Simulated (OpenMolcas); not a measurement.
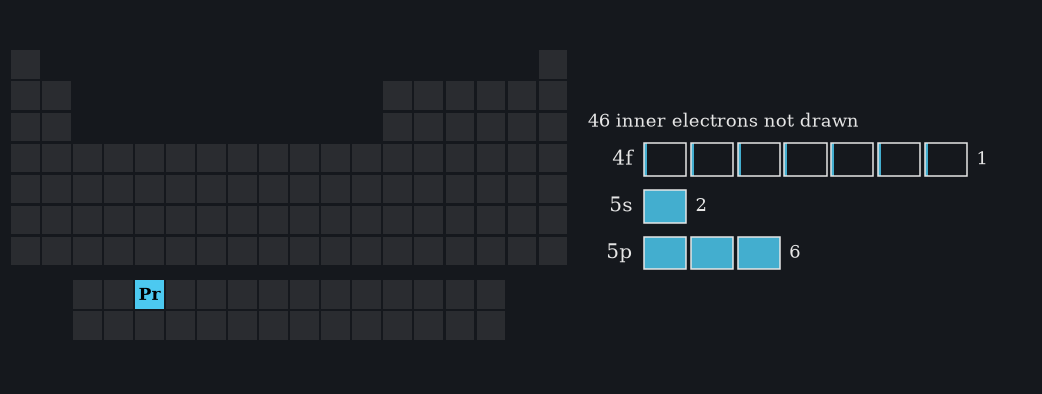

Figure 1. Left, the place of praseodymium in the periodic table; right, the outer shells of the leading configuration of the lowest level: a box for each of the 2l + 1 orbitals, shaded by the share of the shell that is filled, with the electron count at the right.

**Pr⁴⁺: multiconfigurational calculation**

System: Pr⁴⁺, among 8 point charges of −0.5 e at 2.68 Å, hexagonal bipyramid (D6h), axial distortion 1.17, whose field is part of the energies.
Method: state-averaged SS-CASPT2, IPEA shift 0.25, imaginary shift 0.1 hartree, closed shells 5s 5p correlated, active space 1 electron in the shell 4f, basis ANO-RCC-VDZP, DKH2 scalar Hamiltonian, spin-orbit coupling by RASSI with atomic mean-field integrals (OpenMolcas).

### Output (extracts)
```
--- CASPT2 ---
Orbital specifications:
      -----------------------

      Symmetry species                           1   2
                                                ag  au
      Frozen orbitals                           14   9
      Inactive orbitals                          1   3
      Active orbitals                            0   7
      Secondary orbitals                        21  13
      Deleted orbitals                           0   0
      Number of basis functions                 36  32
Type of calculation                        SS-CASPT2
      Fock operator                              state-specific
      IPEA shift                                 0.25
      Real shift                                 0.00
      Imaginary shift                            0.10
      The input orbitals will be transformed to quasi-canonical
Reference energy:       -9230.1484696308
      E2 (Non-variational):      -0.1639526657
      Shift correction:          -0.0001414061
      E2 (Variational):          -0.1640940718
      Total energy:           -9230.3125637027
      Residual norm:              0.0000002220
      Reference weight:           0.95539
      Contributions to the CASPT2 correlation energy
      Active & Virtual Only:         -0.0000000011
      One Inactive Excited:          -0.0205511972
      Two Inactive Excited:          -0.1434014674
Reference energy:       -9230.1483525758
      E2 (Non-variational):      -0.1641888191
      Shift correction:          -0.0001422450
      E2 (Variational):          -0.1643310641
      Total energy:           -9230.3126836399
      Residual norm:              0.0000002470
      Reference weight:           0.95525
      Contributions to the CASPT2 correlation energy
      Active & Virtual Only:          0.0000000001
      One Inactive Excited:          -0.0207971121
      Two Inactive Excited:          -0.1433917070
::    CASPT2 Root  1     Total energy:  -9230.31256370
::    CASPT2 Root  2     Total energy:  -9230.31268364
::    CASPT2 Root  3     Total energy:  -9230.31268368
::    CASPT2 Root  4     Total energy:  -9230.31189953
::    CASPT2 Root  5     Total energy:  -9230.31189644
::    CASPT2 Root  6     Total energy:  -9230.31044631
::    CASPT2 Root  7     Total energy:  -9230.31032194
```

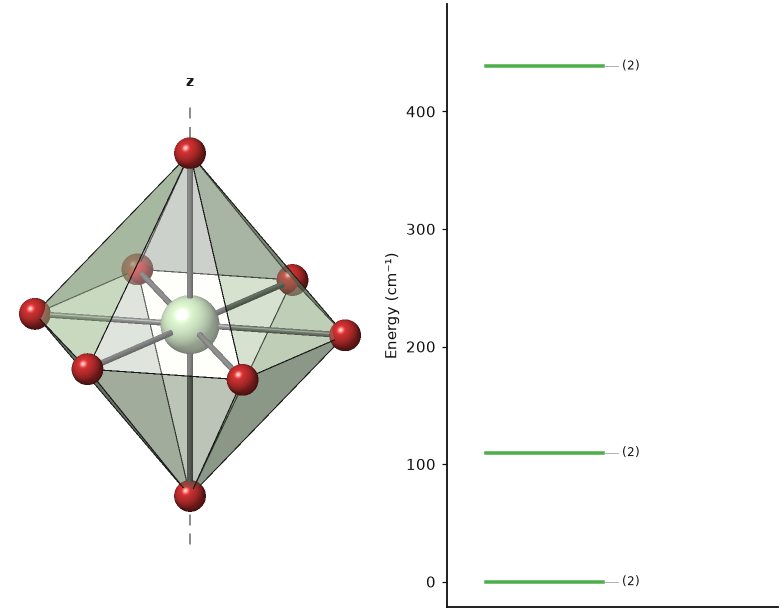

Figure 2. Pr⁴⁺ (4f) among 8 point charges of −0.5 e at 2.68 Å, arranged as: hexagonal bipyramid (D6h), axial distortion 1.17, with its levels. Labels give the representation in O, Td, D4 or D3 as the site allows (double group for half-integer spin) where it could be assigned and, in brackets, the degeneracy; spin-free states, where drawn, share the zero of the spin-orbit levels. The ground level is a Kramers doublet, 100 % from states of spin multiplicity 2, effective J = 2.50, with |mJ| = 1/2 the largest share (100 %). Its principal g values are 0.85, 2.57 and 2.57, easy-plane. The next level lies at 110 cm⁻¹. The lowest J multiplet spreads over 439 cm⁻¹.

### Input file
```
&GATEWAY
Coord
1

Pr 0.0 0.0 0.0
Basis=ANO-RCC-VDZP
Group=XYZ
NoMove
AngMom=0.0 0.0 0.0
AMFI
XField
4 Angstrom 0
2.680000 0.000000 0.000000 -0.500000
1.340000 2.320948 0.000000 -0.500000
1.340000 -2.320948 0.000000 -0.500000
0.000000 0.000000 3.135600 -0.500000
&SEWARD
&RASSCF
FileOrb=start.orb
Symmetry=2
Spin=2
nActEl=1 0 0
Inactive=15 12
Ras2=0 7
CIRoot=7 7 1
SDav=7
CIMx=300
Iter=120 100
PrWF=0.3
OrbListing=Nothing
MaxOrb=0
>>> COPY $Project.JobIph JOB001
&RASSI
NrOfJobIphs=1 7
1 2 3 4 5 6 7
IphNames
JOB001
EJob
SpinOrbit
DIPRint=1.0
SOCoupling=1000.0
Subsets=2
Property=9
'ANGMOM' 1 'ANGMOM' 2 'ANGMOM' 3 'MLTPL  1' 1 'MLTPL  1' 2 'MLTPL  1' 3
'AMFI' 1 'AMFI' 2 'AMFI' 3
SOProperty=3
'ANGMOM' 1 'ANGMOM' 2 'ANGMOM' 3
>>> COPY JOB001 $Project.JobIph
&CASPT2
Multistate=7 1 2 3 4 5 6 7
NoMult
Frozen=14 9
IPEA=0.25
Imaginary=0.1
MaxIter=60
WThr=0.0 0.3 0.05
PrWF=0.5
NoMix
```

The file start.orb holds starting orbitals from an earlier step. A driver script formed the levels outside the program, from RASSI's spin-orbit matrix and the CASPT2 energies (for multi-state variants, the effective Hamiltonian), averaged over the components of each term or state. The log and the time are those of the CASPT2 step.

Command:
```bash
OMP_NUM_THREADS=1 MOLCAS_MEM=2252 MOLCAS_PROJECT=a pymolcas a.inp > a.log  # once for each step of the input, in one work folder
```

### Results in brief

| quantity | value |
| --- | --- |
| outcome | converged |
| energy of the lowest spin-free term | −9230.31268 hartree |
| energy of the lowest spin-orbit level | −9230.32082 hartree |
| CASPT2 correlation energy | −0.1642 hartree |
| largest spread among components of a term | 0.7 cm⁻¹ |
| lowest reference weight | 0.955 |
| hardware | 1 thread of Arm Neoverse V2, 24 GiB of memory available, shared host |
| wall time | 1 s |

### Notes

To bear in mind: point charges have no covalency.
